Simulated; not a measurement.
## Single-point calculation of Be

- system: Be (P4₂/mnm, 4 atoms in the cell)
- method: DFT r2SCAN, scalar-relativistic, plane waves, PAW, no spin polarisation

The structure derives from a Materials Project entry. Figures and captions count atoms from 1; the log counts them from 0 in places.

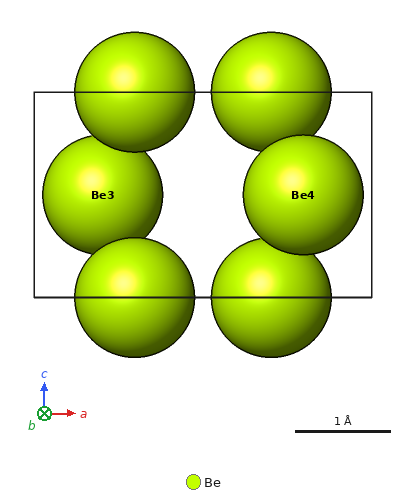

The input geometry (spheres-only view of the cell of the calculation, along the b axis; atoms are numbered from 1 in the order of the input).

## Results in brief

| quantity | value |
| --- | --- |
| outcome | converged |
| space group (tolerance 0.01 Å) | P4₂/mnm (136) |
| electrons treated | 8 |
| free energy | −372.7803 eV |
| Fermi energy | 9.563 eV |
| gap on the k-point mesh | none (metallic) |
| pressure | 25.73 GPa |
| largest force (length of the vector) | 0.128 eV/Å |
| hardware | 1 thread of Arm Neoverse N1, 98 GiB of memory available, shared host |
| wall time | 3.8 min |
| peak memory | 0.37 GiB |

## Remarks

The cell is under a pressure of 26 GPa at this level, so it is not at its equilibrium volume.

## Input
```yaml
crystal:
  lattice:
    - [3.5492378928, 0.0, 0.0]
    - [0.0, 3.5492378928, 0.0]
    - [0.0, 0.0, 2.1609840841]
  atoms:
    - { symbol: Be, position: [0.297408, 0.297408, 0.0] }
    - { symbol: Be, position: [0.702592, 0.702592, 0.0] }
    - { symbol: Be, position: [0.202592, 0.797408, 0.5] }
    - { symbol: Be, position: [0.797408, 0.202592, 0.5] }
basis:
  ecutwfc: 500
  fft_grid_basis: typed
kpoints:
  mp_grid: { grid: [10, 10, 14] }
hamiltonian:
  xc: r2scan
  pseudopotentials: { kind: paw }
scf:
  occupations: { method: gaussian, width: 0.05 }
output:
  forces: true
  stress: true
  eigenvalues: true
  bader: true
  write_density: true
  volumetric_format: npy
  elf: true
```

Launched with:
```bash
dft run input.yaml --threads 1 --pin off --max-ram 2560MiB --backend cpu --events-out ev --progress --plain --runs-dir out
```

## Output
```
Engine: dft, aarch64-unknown-linux-gnu
Pseudopotentials: kind: paw
Pseudopotential: Be, paw, valence charge 2, recommended cutoff 500 eV (meta_gga), Be.paw
Functional definition: r2SCAN
  parameter k0 = 0.174
  parameter k1 = 0.065
  parameter a1 = 4.9479
  exchange = r2scan_x(k0 = k0, k1 = k1, a1 = a1)
  correlation = r2scan_c
Crystal: 4 atoms, lattice volume = 27.222 Å³
Basis set: ecut = 500 eV, 687 PW (Γ), exchange–correlation on 108×108×64 points (64 copies of the dense FFT grid, shifted against one another)
Bands: 8, of which v1, the nominal top of the filled ones, is band 4 counted from 1 (3 counted from 0)
Symmetry: 16 space group operations
Space group: P42/mnm (ITA 136), of the structure as read, at distance tolerance 3.0e-5 Å
k-points: 168 of 1400
Non-local potential: Be, projectors of the file, l = 0: 2, l = 1: 2, l = 2: 1
PAW form: soft (Blöchl's): semilocal exchange-correlation on the pseudo side does not see the compensation charge
PAW frozen core: Be, regenerated for the run's functional (the file was generated under x = pbe(κ = 0.804, μ = 0.2195149727645171), c = pbe(β = 0.06672455060314922))
PAW one-centre angular grid: Be, 302 points (default); XC on 255 of its mesh's 2635 points in the sphere
Initial density: superposition of atomic densities (neutral atoms: chi_scale 0, normalization atom), corrected by the library's trained network
Initial wavefunctions: pseudopotential atomic-orbital guess
Functional: x = r2scan, c = r2scan; τ floored in thin density (d = 2e-4 eV/Å³)
SCF iter   1: F=—  HF=-372.773815 eV  |F-HF|=—  |Δ(HF+E_count)|=         —  Δρ=4.20e-3  dr2=2.92e-3  dr2_τ=1.64e-1  ethr=1.77e-3  ⟨swp⟩=6.0  Hψ=10124  notcnv=0
preconditioner: auto → none  [metal: Δε(μ)=0.035 eV  Ē_g=11.167 eV  σ=0.050 eV  W_gap=0.38  n_scr=4 (ndim 8)  ℏωp=20.1 eV  f_vac=0.000  D(μ)=0.37/eV (n_scr^D=0)  sad-step TF]
SCF iter   2: F=—  HF=-372.780263 eV  |F-HF|=—  |Δ(HF+E_count)|=   6.45e-3  Δρ=3.74e-3  dr2=2.54e-3  dr2_τ=1.64e-5  ethr=3.65e-5  ⟨swp⟩=2.0  Hψ=4028  notcnv=0  defer=4
SCF iter   3: F=—  HF=-372.780281 eV  |F-HF|=—  |Δ(HF+E_count)|=   1.82e-5  Δρ=6.47e-4  dr2=6.78e-5  dr2_τ=7.74e-6  ethr=3.17e-5  ⟨swp⟩=1.0  Hψ=1340  notcnv=0  defer=4
SCF iter   4: F=—  HF=-372.780290 eV  |F-HF|=—  |Δ(HF+E_count)|=   8.70e-6  Δρ=4.69e-4  dr2=4.38e-5  dr2_τ=1.35e-6  ethr=8.47e-7  ⟨swp⟩=1.0  Hψ=1342  notcnv=0  defer=4
SCF iter   5: F=—  HF=-372.780281 eV  |F-HF|=—  |Δ(HF+E_count)|=   8.57e-6  Δρ=2.21e-4  dr2=9.78e-6  dr2_τ=1.48e-7  ethr=5.47e-7  ⟨swp⟩=1.0  Hψ=1340  notcnv=0  defer=4
SCF iter   6: F=—  HF=-372.780279 eV  |F-HF|=—  |Δ(HF+E_count)|=   2.02e-6  Δρ=5.99e-5  dr2=7.06e-7  dr2_τ=9.49e-9  ethr=1.22e-7  ⟨swp⟩=1.0  Hψ=1340  notcnv=0  defer=4
SCF iter   7: F=-372.780279 eV  HF=-372.780279 eV  |F-HF|=6.01e-9  |Δ(HF+E_count)|=   1.32e-7  Δρ=1.21e-5  dr2=2.85e-8  dr2_τ=4.45e-10  ethr=1.25e-9  ⟨swp⟩=3.1  Hψ=4723  notcnv=0
SCF 1 converged in 7 iterations: F = -372.780279 eV  dr2 = 2.85e-8
  greatest PAW one-centre occupation: 0.407 electrons in one spin orbital (limit 2), on the Be atom at site 3 (counted from 0), in its partial waves of l = 0
SCF converged after 7 iterations
Free energy (F): -372.780279 eV
Harris-Foulkes:  -372.780279 eV  (|F-HF|=6.01e-9)
Internal energy: -372.779810 eV  (E = F + TS)
E sigma→0 (E₀):  -372.780045 eV
Entropy (-TS):   -0.000469 eV (-0.117 meV/atom)
Fermi energy:    9.563208 eV
--- Per-component energies (eV) ---
  E_band       = 30.342715
  E_kinetic    = 92.277993
  E_local      = 14.674375  (includes V_loc(G=0)·N_el)
  E_nonlocal   = 18.672196
  E_hartree    = 0.269527
  E_xc         = -78.987384
  E_vxc        = -93.495413  (∫ρ·V_xc dr)
  E_paw        = -244.297842  (= ΣΔE_a)
  E_vpaw       = -6.036456  (= ΣTr[D̂ρ^β])
  E_aug_tail   = -0.000002  (compensation charges beyond the density's cutoff)
  E_vtau       = 3.711020  (kinetic-family band-sum trace: ∫τ·v_τ [+ j·A + Jᵃ·Aᵃ] dr)
  E_ewald      = -175.340566
  E_core_change = -0.048108  (= ΣΔE_core)
  E_smearing   = -0.000469  (= −TS)
  E_closure    = 0.000000  (closes the sum)
  Σ components = -372.780279   (vs F -372.780279, Δ=0.00e0)
--- Forces (eV/Å), atoms counted from 1 ---
  atom   1  Be    -0.09041099    -0.09041099     0.00000000
  atom   2  Be     0.09041099     0.09041099     0.00000000
  atom   3  Be     0.09041099    -0.09041099     0.00000000
  atom   4  Be    -0.09041099     0.09041099     0.00000000
  max |Σ_I F_I| component: 2.78e-17 eV/Å
--- Stress (GPa, compression-positive) ---
       25.129720       0.000000       0.000000
        0.000000      25.129720       0.000000
        0.000000       0.000000      26.938170
  P = ⅓ Tr σ = 25.7325 GPa (257.325 kbar)
--- Band table (eV; the first three rows and the last of 168) ---
  k-point 0: bands = ["-3.4152", "3.5832", "4.1566", "8.6177", "8.6177", "15.5551", "15.5551", "17.8865"]
  k-point 1: bands = ["-3.2915", "3.7468", "4.3274", "8.7089", "8.7089", "15.6299", "15.6299", "18.0287"]
  k-point 2: bands = ["-2.9200", "4.2357", "4.8396", "8.9708", "8.9708", "15.0979", "15.8573", "15.8573"]
  k-point 167: bands = ["5.0059", "5.0059", "5.3999", "5.3999", "11.8264", "11.8264", "12.0067", "12.0067"]
--- Bader charges: 4 sites ---
  site symbol  charge [e]  shift [e] shared [e]
     0     Be      1.4029     0.0032     0.0000
     1     Be      1.4029     0.0032     0.0000
     2     Be      1.4029     0.0032     0.0000
     3     Be      1.4029     0.0032     0.0000
  maxima off the nuclei: 4, with 5.6116 electrons
  on the straight line to a nucleus their density falls by 4.5e-2 of itself; PAW files or a low cutoff
  can make one that falls by little (a run on other files and one at a higher cutoff tell): if they did, read the shared
  charge, to which what the maxima have on the atom's side is counted
  estimated error of the sums over rays = 6.8e-4 e
```

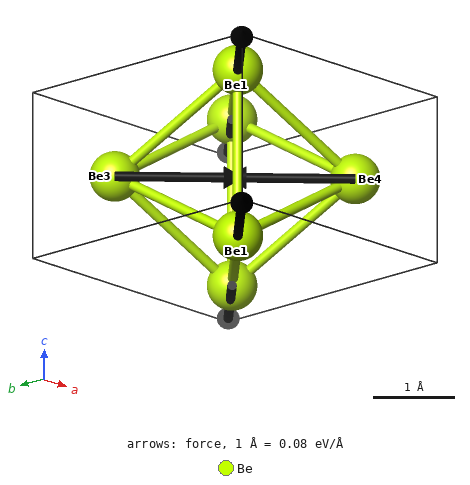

Forces on the atoms as black arrows (ball-and-stick view of the cell of the calculation, seen at an oblique angle; atoms are numbered from 1 in the order of the input). The largest act on all 4 Be atoms (0.13 eV/Å). The geometry is not a stationary point of this energy.

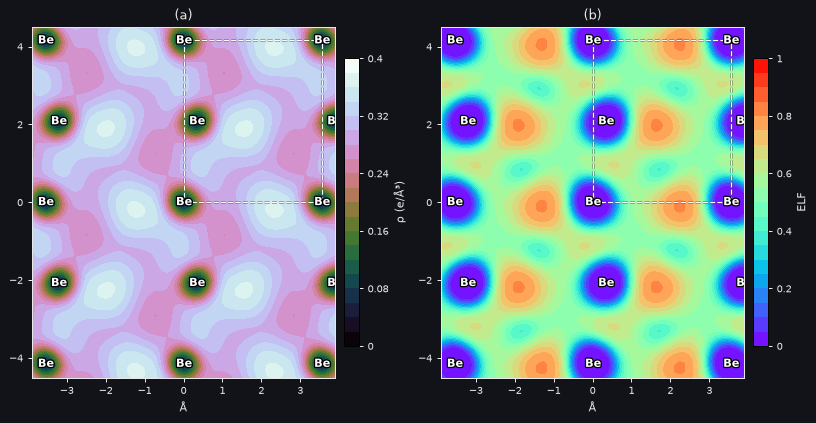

(a) valence charge density (pseudo); (b) electron localisation function on the (101) plane of the conventional cell. The section cuts through Be sites. Be–Be (2.10 Å): ρ is about 0.32 e/Å³ halfway, a local maximum along the line; the ELF peaks at about 0.60 between the atoms. Away from the nuclei the density in this plane falls to 0.26 e/Å³ at its lowest. Core electrons are frozen (PAW), so the fields are smoothed inside the atomic spheres.

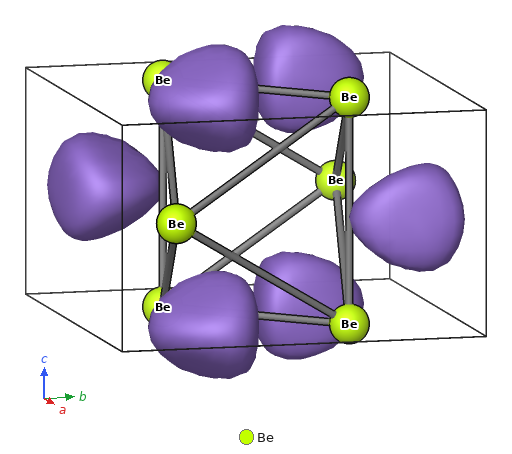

Isosurface of the ELF at 0.7 (purple), seen slightly off an axis. Only the valence region is drawn (cores and ρ < 0.01 e/Å³ removed). Sticks mark near contacts. The outline is the cell set on symmetry axes. Profiles from the grid: Be–Be (2.03 Å): the ELF peaks at about 0.65 between the atoms. Be–Be (2.10 Å): the ELF peaks at about 0.60 between the atoms.
